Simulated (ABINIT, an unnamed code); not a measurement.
# RbCl (Fm-3m): one start, several treatments of the self-energy

Aim: compare treatments of exchange, screening and correlation for the gap of RbCl (Fm-3m).

Method: PBE and many-body steps on it, plane waves, in ABINIT 10.8.3.

### Step 1. Starting point

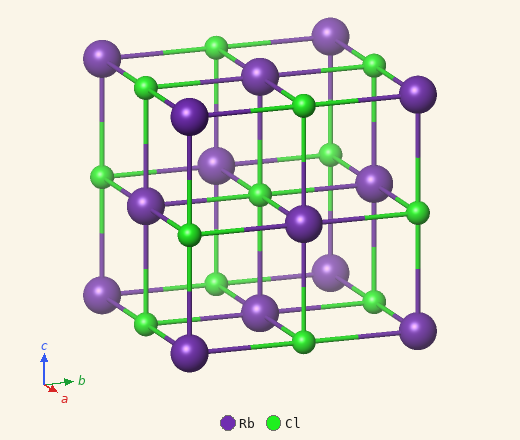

Start, viewed slightly off an axis; rubidium purple, chlorine green. This picture shows the conventional cell, with its axes. Some periodic images of atoms are drawn too.

The cell and positions come from the Crystallography Open Database and are kept as given unless a step says otherwise.

### Step 2. Empty states on the mesh, 4×4×4 mesh, 1309 bands

This step: ABINIT 10.8.3; DFT, PBE, plane waves, norm-conserving pseudopotentials.

The sums over transitions need many empty states on a uniform mesh; this step solves for them.

File run.abi:

```
acell 3*1.0 Angstrom
rprim 
  0.000000000000 3.289500000000 3.289500000000
  3.289500000000 0.000000000000 3.289500000000
  3.289500000000 3.289500000000 -0.000000000000
ntypat 2
znucl 37 17
natom 2
typat 1 2
xred 
  0.000000000000 0.000000000000 0.000000000000
  0.500000000000 0.500000000000 0.500000000000
pp_dirpath "pseudos"
pseudos "Rb.upf, Cl.upf"
ecut 25
ngkpt 4 4 4
nshiftk 1
shiftk 0 0 0
kptopt 1
chksymbreak 0
irdden 1
istwfk *1
nband 1309
prtvol 0
optdriver 6
gwr_task "HDIAGO"
paral_kgb 0
occopt 1
indata_prefix "in"
outdata_prefix "out"
tmpdata_prefix "tmp"
```

Run with:

```bash
$ OMP_NUM_THREADS=1 mpirun -n 4 abinit run.abi > log
```

Log:

```text
.Version 10.8.3 of ABINIT. v10.8.2 released Aug 2026.

 Symmetries : space group Fm -3 m (#225); Bravais cF (face-center cubic)
[... echo of the input left out ...]
== DATASET  1 ==================================================================
-   mpi_nproc: 4, omp_nthreads: 1 (-1 if OMP is not activated)

--- !DatasetInfo
iteration_state: {dtset: 1, }
dimensions: {natom: 2, nkpt: 8, mband: 1309, nsppol: 1, nspinor: 1, nspden: 1, mpw: 2884, }
cutoff_energies: {ecut:  25.0, pawecutdg:  -1.0, }
[...]
Direct band gap semiconductor
 Fundamental gap:     5.003 (eV)
   VBM:    -1.409 (eV) at k: [ 0.0000E+00,  0.0000E+00,  0.0000E+00]
   CBM:     3.594 (eV) at k: [ 0.0000E+00,  0.0000E+00,  0.0000E+00]
 Direct gap:         5.003 (eV) at k: [ 0.0000E+00,  0.0000E+00,  0.0000E+00]

== END DATASET(S) ==============================================================
================================================================================

 -outvars: echo values of variables after computation  --------
           etotal      0.0000000000E+00
            nband        1309
             nkpt           8
          spgroup         225
 [... the other variables as echoed above ...]

 Calculation completed.
```

Wall time 35 s (4 MPI ranks of Intel Xeon Platinum 8488C (Sapphire Rapids), shared host); peak memory 2.2 GiB.

Numbers from this step:

```yaml
gap: 5.003 eV
k_of_the_valence_top: 0, 0, 0
k_of_the_conduction_bottom: 0, 0, 0
least_direct_gap: 5.003 eV
k_points_computed: 8
lowest_point_of_the_top_converged_band_above_the_valence_top: 393.1844 eV
```

On this mesh the gap is 5.003 eV.

The density comes from a self-consistent run that is not shown.

### Step 3. Screening, 4×4×4 mesh, 535 bands, screening to 283 eV

The RPA dielectric matrix is built and inverted for each q.

This step: RPA screening on PBE, plane waves, norm-conserving pseudopotentials.

Edit run.abi of step 2 so:

```diff
@@ -20,10 +20,11 @@
 chksymbreak 0
-irdden 1
 istwfk *1
-nband 1309
-prtvol 0
-optdriver 6
-gwr_task "HDIAGO"
-paral_kgb 0
 occopt 1
+irdwfk 1
+optdriver 3
+nband 535
+ecuteps 10.4
+inclvkb 2
+awtr 1
+symchi 1
 indata_prefix "in"
```

Log:

```text
.Version 10.8.3 of ABINIT. v10.8.2 released Aug 2026.

 Symmetries : space group Fm -3 m (#225); Bravais cF (face-center cubic)
[... echo of the input left out ...]
== DATASET  1 ==================================================================
-   mpi_nproc: 4, omp_nthreads: 1 (-1 if OMP is not activated)

--- !DatasetInfo
iteration_state: {dtset: 1, }
dimensions: {natom: 2, nkpt: 8, mband: 535, nsppol: 1, nspinor: 1, nspden: 1, mpw: 2884, }
cutoff_energies: {ecut:  25.0, pawecutdg:  -1.0, }
electrons: {nelect:   1.60000000E+01, charge:   0.00000000E+00, occopt:   1.00000000E+00, tsmear:   1.00000000E-02, }

 SCREENING: Calculation of the susceptibility and dielectric matrices

 Based on a program developped by R.W. Godby, V. Olevano, G. Onida, and L. Reining.
 Incorporated in ABINIT by V. Olevano, G.-M. Rignanese, and M. Torrent.
.Using double precision arithmetic ; gwpc =  8

[... cell and pseudopotentials left out ...]
--------------------------------------------------------------------------------

 ==== K-mesh for the wavefunctions ====
 Number of points in the irreducible wedge :     8
[... list of points left out ...]
 Together with 48 symmetry operations and time-reversal symmetry
 yields    64 points in the full Brillouin Zone.

 ==== Q-mesh for the screening function ====
 Number of points in the irreducible wedge :     8
[... list of points left out ...]
 Together with 48 symmetry operations and time-reversal symmetry
 yields    64 points in the full Brillouin Zone.

 setmesh: FFT mesh size selected  =    36x   36x   36
          total number of points  =        46656

 vcoul_init : cutoff-mode = AUXILIARY_FUNCTION
 q-points for optical limit:   1
     1)      0.000010    0.000020    0.000030

- screening: taking advantage of time-reversal symmetry
- Maximum band index for partially occupied states nbvw = 8
- Remaining bands to be divided among processors   nbcw = 527
- Number of bands treated by each node ~131

 Number of electrons calculated from density =   16.0000; Expected =   16.0000
 average of density, n =  0.033305
 r_s =    1.9281
 omega_plasma =   17.6038 [eV]

 calculating chi0 at frequencies [eV] :
  1    0.000000E+00    0.000000E+00
  2    0.000000E+00    1.760384E+01

--------------------------------------------------------------------------------
  q-point number  1        q = ( 0.000000, 0.000000, 0.000000) [r.l.u.]
--------------------------------------------------------------------------------
[... chi0 elements left out ...]
 For q-point:  0.000010 0.000020 0.000030
  dielectric constant =   2.1892
  dielectric constant without local fields =   2.6010

  Average fulfillment of the sum rule on Im[epsilon] for q-point    1 :     94.98  [%]
[... wings left out ...]
  q-point number  2        q = ( 0.250000, 0.000000, 0.000000) [r.l.u.]
--------------------------------------------------------------------------------
[... chi0 elements left out ...]
  Average fulfillment of the sum rule on Im[epsilon] for q-point    2 :     95.81  [%]

 [... 6 further q-points ...]
```

The job ended after 4.9 min (4 MPI ranks; peak memory 4 GiB).

This step gave:

```
ε∞ with local fields, on this mesh, along the program's q direction : 2.189
the same without local fields                                       : 2.601
plasma frequency                                                    : 17.60 eV
plane waves in the screening matrix                                 : 749
```

Local fields lower ε∞ by 16 %.

### Step 4. G0W0, Godby-Needs plasmon pole

The self-energy is evaluated for the states that the input lists, and the levels follow from it, in one-shot runs by the linearised quasiparticle equation.

This step: G0W0 on PBE, plane waves, norm-conserving pseudopotentials.

Edit run.abi of step 3 so:

```diff
@@ -23,8 +23,15 @@
 irdwfk 1
-optdriver 3
+optdriver 4
 nband 535
+gwcalctyp 0
+ecutsigx 25
+symsigma 1
+nkptgw 1
+kptgw 
+  0.0000000000 0.0000000000 0.0000000000
+bdgw 
+  6 12
 ecuteps 10.4
-inclvkb 2
-awtr 1
-symchi 1
+irdscr 1
+ppmodel 1
 indata_prefix "in"
```

Log:

```text
.Version 10.8.3 of ABINIT. v10.8.2 released Aug 2026.

 Symmetries : space group Fm -3 m (#225); Bravais cF (face-center cubic)
[... echo of the input left out ...]
== DATASET  1 ==================================================================
-   mpi_nproc: 4, omp_nthreads: 1 (-1 if OMP is not activated)

--- !DatasetInfo
iteration_state: {dtset: 1, }
dimensions: {natom: 2, nkpt: 8, mband: 535, nsppol: 1, nspinor: 1, nspden: 1, mpw: 2884, }
cutoff_energies: {ecut:  25.0, pawecutdg:  -1.0, }
electrons: {nelect:   1.60000000E+01, charge:   0.00000000E+00, occopt:   1.00000000E+00, tsmear:   1.00000000E-02, }

 SIGMA: Calculation of the GW corrections

 Based on a program developped by R.W. Godby, V. Olevano, G. Onida, and L. Reining.
 Incorporated in ABINIT by V. Olevano, G.-M. Rignanese, and M. Torrent.
.Using double precision arithmetic ; gwpc =  8

[... cell and pseudopotentials left out ...]
--------------------------------------------------------------------------------

 ==== K-mesh for the wavefunctions ====
 Number of points in the irreducible wedge :     8
[... list of points left out ...]
 Together with 48 symmetry operations and time-reversal symmetry
 yields    64 points in the full Brillouin Zone.

 ==== Q-mesh for screening function ====
 Number of points in the irreducible wedge :     8
[... list of points left out ...]
 Together with 48 symmetry operations and time-reversal symmetry
 yields    64 points in the full Brillouin Zone.

 vcoul_init : cutoff-mode = AUXILIARY_FUNCTION
 q-points for optical limit:   1
     1)      0.000010    0.000020    0.000030
 setmesh: FFT mesh size selected  =    40x   40x   40
          total number of points  =        64000

 Number of electrons calculated from density =   16.0000; Expected =   16.0000
 average of density, n =  0.033305
 r_s =    1.9281
 omega_plasma =   17.6038 [eV]

 === KS Band Gaps ===
  >>>> For spin  1
   Minimum direct gap =   5.0027 [eV], located at k-point      :   0.0000  0.0000  0.0000
   Fundamental gap    =   5.0027 [eV], Top of valence bands at :   0.0000  0.0000  0.0000
                                       Bottom of conduction at :   0.0000  0.0000  0.0000
 SIGMA fundamental parameters:
 PLASMON POLE MODEL  1
 number of plane-waves for SigmaX                 2837
 number of plane-waves for SigmaC and W            749
 number of plane-waves for wavefunctions          2837
 number of bands                                   535
 number of independent spin polarizations            1
 number of spinorial components                      1
 number of k-points in IBZ                           8
 number of q-points in IBZ                           8
 number of symmetry operations                      48
 number of k-points in BZ                           64
 number of q-points in BZ                           64
 number of frequencies for dSigma/dE                 9
 frequency step for dSigma/dE [eV]                0.25
 number of omega for Sigma on real axis              0
 max omega for Sigma on real axis  [eV]           0.00
 zcut for avoiding poles [eV]                     0.10

 EPSILON^-1 parameters (SCR file):
 dimension of the eps^-1 matrix on file            749
 dimension of the eps^-1 matrix used               749
 number of plane-waves for wavefunctions          2837
 number of bands                                   535
 number of q-points in IBZ                           8
 number of frequencies                               2
 number of real frequencies                          1
 number of imag frequencies                          1

 matrix elements of self-energy operator (all in [eV])

 Perturbative Calculation

--- !SelfEnergy_ee
iteration_state: {dtset: 1, }
kpoint     : [   0.000,    0.000,    0.000, ]
spin       : 1
KS_gap     :    5.003
QP_gap     :    7.926
Delta_QP_KS:    2.923
data: !SigmaeeData |
     Band     E0 <VxcDFT>   SigX SigC(E0)      Z dSigC/dE  Sig(E)    E-E0       E
        6  -1.409 -14.024 -18.548   1.620   0.804  -0.243 -16.360  -2.335  -3.745
        7  -1.409 -14.024 -18.548   1.620   0.804  -0.243 -16.360  -2.335  -3.745
        8  -1.409 -14.024 -18.548   1.620   0.804  -0.243 -16.360  -2.335  -3.745
        9   3.594  -6.590  -3.001  -2.917   0.874  -0.144  -6.003   0.588   4.181
       10   6.578  -7.734  -3.429  -2.967   0.871  -0.148  -6.569   1.165   7.743
       11   6.578  -7.734  -3.429  -2.967   0.871  -0.148  -6.569   1.165   7.743
       12   6.578  -7.734  -3.429  -2.967   0.871  -0.148  -6.569   1.165   7.743

== END DATASET(S) ==============================================================
================================================================================

 -outvars: echo values of variables after computation  --------
           etotal      0.0000000000E+00
            nband         535
             nkpt           8
          spgroup         225
 [... the other variables as echoed above ...]

 Calculation completed.
```

The job ended after 2.7 min (4 MPI ranks; peak memory 4.7 GiB).

This step gave:

```yaml
g0w0_gap_on_the_points_computed: 7.926 eV
starting_gap_on_the_mesh: 5.003 eV
k_of_the_valence_top: 0, 0, 0
k_of_the_conduction_bottom: 0, 0, 0
z_at_the_valence_top: 0.804
z_at_the_conduction_bottom: 0.874
least_direct_g0w0_gap_on_the_computed_points: 7.926 eV
```

The gap on the mesh goes from 5.00 eV to 7.93 eV, a correction of +2.92 eV.

### Step 5. G0W0, von der Linden-Horsch plasmon pole

Edit run.abi of step 4 so:

```diff
@@ -35,3 +35,3 @@
 irdscr 1
-ppmodel 1
+ppmodel 3
 indata_prefix "in"
```

Log:

```text
.Version 10.8.3 of ABINIT. v10.8.2 released Aug 2026.

 Symmetries : space group Fm -3 m (#225); Bravais cF (face-center cubic)
[... echo of the input left out ...]
== DATASET  1 ==================================================================
-   mpi_nproc: 4, omp_nthreads: 1 (-1 if OMP is not activated)

--- !DatasetInfo
iteration_state: {dtset: 1, }
dimensions: {natom: 2, nkpt: 8, mband: 535, nsppol: 1, nspinor: 1, nspden: 1, mpw: 2884, }
cutoff_energies: {ecut:  25.0, pawecutdg:  -1.0, }
electrons: {nelect:   1.60000000E+01, charge:   0.00000000E+00, occopt:   1.00000000E+00, tsmear:   1.00000000E-02, }

 SIGMA: Calculation of the GW corrections

 Based on a program developped by R.W. Godby, V. Olevano, G. Onida, and L. Reining.
 Incorporated in ABINIT by V. Olevano, G.-M. Rignanese, and M. Torrent.
.Using double precision arithmetic ; gwpc =  8

[... cell and pseudopotentials left out ...]
--------------------------------------------------------------------------------

 ==== K-mesh for the wavefunctions ====
 Number of points in the irreducible wedge :     8
[... list of points left out ...]
 Together with 48 symmetry operations and time-reversal symmetry
 yields    64 points in the full Brillouin Zone.

 ==== Q-mesh for screening function ====
 Number of points in the irreducible wedge :     8
[... list of points left out ...]
 Together with 48 symmetry operations and time-reversal symmetry
 yields    64 points in the full Brillouin Zone.

 vcoul_init : cutoff-mode = AUXILIARY_FUNCTION
 q-points for optical limit:   1
     1)      0.000010    0.000020    0.000030
 setmesh: FFT mesh size selected  =    40x   40x   40
          total number of points  =        64000

 Number of electrons calculated from density =   16.0000; Expected =   16.0000
[...]
number of q-points in BZ                           64
 number of frequencies for dSigma/dE                 9
 frequency step for dSigma/dE [eV]                0.25
 number of omega for Sigma on real axis              0
 max omega for Sigma on real axis  [eV]           0.00
 zcut for avoiding poles [eV]                     0.10

 EPSILON^-1 parameters (SCR file):
 dimension of the eps^-1 matrix on file            749
 dimension of the eps^-1 matrix used               749
 number of plane-waves for wavefunctions          2837
 number of bands                                   535
 number of q-points in IBZ                           8
 number of frequencies                               2
 number of real frequencies                          1
 number of imag frequencies                          1

 matrix elements of self-energy operator (all in [eV])

 Perturbative Calculation

--- !SelfEnergy_ee
iteration_state: {dtset: 1, }
kpoint     : [   0.000,    0.000,    0.000, ]
spin       : 1
KS_gap     :    5.003
QP_gap     :    8.276
Delta_QP_KS:    3.274
data: !SigmaeeData |
     Band     E0 <VxcDFT>   SigX SigC(E0)      Z dSigC/dE  Sig(E)    E-E0       E
        6  -1.409 -14.024 -18.548   1.093   0.868  -0.152 -17.002  -2.977  -4.386
        7  -1.409 -14.024 -18.548   1.093   0.868  -0.152 -17.002  -2.977  -4.386
        8  -1.409 -14.024 -18.548   1.093   0.868  -0.152 -17.002  -2.977  -4.386
        9   3.594  -6.590  -3.001  -3.267   0.919  -0.088  -6.294   0.296   3.890
       10   6.578  -7.734  -3.429  -3.326   0.919  -0.088  -6.834   0.900   7.478
       11   6.578  -7.734  -3.429  -3.326   0.919  -0.088  -6.834   0.900   7.478
       12   6.578  -7.734  -3.429  -3.326   0.919  -0.088  -6.834   0.900   7.478

== END DATASET(S) ==============================================================
================================================================================

 -outvars: echo values of variables after computation  --------
           etotal      0.0000000000E+00
            nband         535
             nkpt           8
          spgroup         225
 [... the other variables as echoed above ...]

 Calculation completed.
```

The job ended after 75 s (4 MPI ranks; peak memory 4.1 GiB).

This step gave:

```yaml
g0w0_gap_on_the_points_computed: 8.276 eV
starting_gap_on_the_mesh: 5.003 eV
k_of_the_valence_top: 0, 0, 0
k_of_the_conduction_bottom: 0, 0, 0
z_at_the_valence_top: 0.868
z_at_the_conduction_bottom: 0.919
least_direct_g0w0_gap_on_the_computed_points: 8.276 eV
```

Against G0W0 in ABINIT (4×4×4 mesh, 535 bands, screening to 283 eV, Godby-Needs plasmon pole), the gap moves by +0.350 eV.

### Step 6. G0W0, Engel-Farid plasmon pole

Edit run.abi of step 5 so:

```diff
@@ -35,3 +35,3 @@
 irdscr 1
-ppmodel 3
+ppmodel 4
 indata_prefix "in"
```

Log:

```text
.Version 10.8.3 of ABINIT. v10.8.2 released Aug 2026.

 Symmetries : space group Fm -3 m (#225); Bravais cF (face-center cubic)
[... echo of the input left out ...]
== DATASET  1 ==================================================================
-   mpi_nproc: 4, omp_nthreads: 1 (-1 if OMP is not activated)

--- !DatasetInfo
iteration_state: {dtset: 1, }
dimensions: {natom: 2, nkpt: 8, mband: 535, nsppol: 1, nspinor: 1, nspden: 1, mpw: 2884, }
cutoff_energies: {ecut:  25.0, pawecutdg:  -1.0, }
[...]
10   6.578  -7.734  -3.429  -3.095   0.878  -0.139  -6.671   1.063   7.641
       11   6.578  -7.734  -3.429  -3.095   0.878  -0.139  -6.671   1.063   7.641
       12   6.578  -7.734  -3.429  -3.095   0.878  -0.139  -6.671   1.063   7.641

== END DATASET(S) ==============================================================
================================================================================

 -outvars: echo values of variables after computation  --------
           etotal      0.0000000000E+00
            nband         535
             nkpt           8
          spgroup         225
 [... the other variables as echoed above ...]

 Calculation completed.
```

Wall time 71 s (4 MPI ranks); peak memory 4.2 GiB.

Numbers from this step:

```
G0W0 gap on the points computed              : 8.154 eV
starting gap on the mesh                     : 5.003 eV
k of the valence top                         : 0, 0, 0
k of the conduction bottom                   : 0, 0, 0
least direct G0W0 gap on the computed points : 8.154 eV
```

Against G0W0 in ABINIT (4×4×4 mesh, 535 bands, screening to 283 eV, Godby-Needs plasmon pole), the gap moves by +0.228 eV.

### Step 7. One-shot Hartree-Fock

This step: one-shot Hartree-Fock on PBE, plane waves, norm-conserving pseudopotentials.

Edit run.abi of step 6 so:

```diff
@@ -24,4 +24,4 @@
 optdriver 4
-nband 535
-gwcalctyp 0
+nband 12
+gwcalctyp 5
 ecutsigx 25
@@ -33,5 +33,4 @@
   6 12
-ecuteps 10.4
-irdscr 1
-ppmodel 4
+ixc_sigma 40
+fftgw 31
 indata_prefix "in"
```

Log:

```text
.Version 10.8.3 of ABINIT. v10.8.2 released Aug 2026.

 Symmetries : space group Fm -3 m (#225); Bravais cF (face-center cubic)
[... echo of the input left out ...]
== DATASET  1 ==================================================================
-   mpi_nproc: 4, omp_nthreads: 1 (-1 if OMP is not activated)

--- !DatasetInfo
iteration_state: {dtset: 1, }
dimensions: {natom: 2, nkpt: 8, mband: 12, nsppol: 1, nspinor: 1, nspden: 1, mpw: 2884, }
cutoff_energies: {ecut:  25.0, pawecutdg:  -1.0, }
[...]
10   6.578  -7.734  -3.429   0.000   1.000   0.000  -3.429   4.305  10.883
       11   6.578  -7.734  -3.429   0.000   1.000   0.000  -3.429   4.305  10.883
       12   6.578  -7.734  -3.429   0.000   1.000   0.000  -3.429   4.305  10.883

== END DATASET(S) ==============================================================
================================================================================

 -outvars: echo values of variables after computation  --------
           etotal      0.0000000000E+00
            nband          12
             nkpt           8
          spgroup         225
 [... the other variables as echoed above ...]

 Calculation completed.
```

Run time: 2.5 s. Hardware: 4 MPI ranks; peak memory 0.14 GiB; 9.1 s of CPU time.

Numbers from this step:

```
quasiparticle gap on the points computed              : 13.12 eV
starting gap on the mesh                              : 5.003 eV
k of the valence top                                  : 0, 0, 0
k of the conduction bottom                            : 0, 0, 0
least direct quasiparticle gap on the computed points : 13.12 eV
```

Against G0W0 in ABINIT (4×4×4 mesh, 535 bands, screening to 283 eV, Godby-Needs plasmon pole), the gap moves by +5.190 eV.

(Continued in part 2 of 2.)

[Paths, hosts, dates, memory and timing lines, banners, echoed tables and standing remarks are left out of the program output.]

[Logs are printed without paths, hosts, clocks, repeated set-up lines and the standing remarks that a program may print on its own settings, such as how far it seeks lower states.]

[Runs of the session that timed out or met a known fault of the program may be left out.]

[Hosts, paths, dates, database ids (printed as entryN), source tags and the programs' standing remarks are cut or masked in the printed files.]

[G0W0 gaps are taken among the corrected bands and points alone; a level outside them can change the order at an edge.]

[Where the unnamed code stands beside ABINIT at settings called matched, ABINIT's density can come from a denser mesh and the files from another edition; pairs whose starting gaps differed by over 0.03 eV were left out, so agreement reads better than it is.]
